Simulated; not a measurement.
# Relaxation around Mg on the Al site in MgAl₂C₂

Mg on the Al site in MgAl₂C₂, a crystal with space group P3̄m1: charge state −1, in a supercell of 90 atoms. The atoms were relaxed with PBEsol.

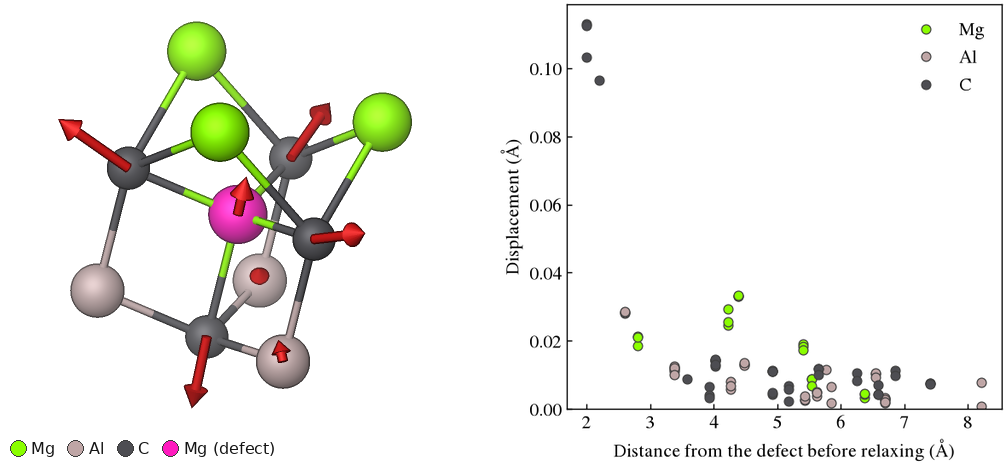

Left: the surroundings of the defect before relaxing, with arrows 13 times as long as the displacements. Right: how far each other atom moves.

The nearest neighbours of the Mg atom are four C. Their distance from it grows from 2.05 to 2.16 Å on average. The largest displacement of another atom is 0.11 Å; beyond 5.1 Å, half the shortest distance between a defect and its periodic image, no atom moves by more than 0.02 Å.

Cost of the run (relaxation of atoms, PBEsol, Mg19Al35C36, 90 atoms, charge -1, k-mesh 1×1×1, cutoff 420 eV): 90 s of wall time on 4 threads of Arm Neoverse V1, shared host.
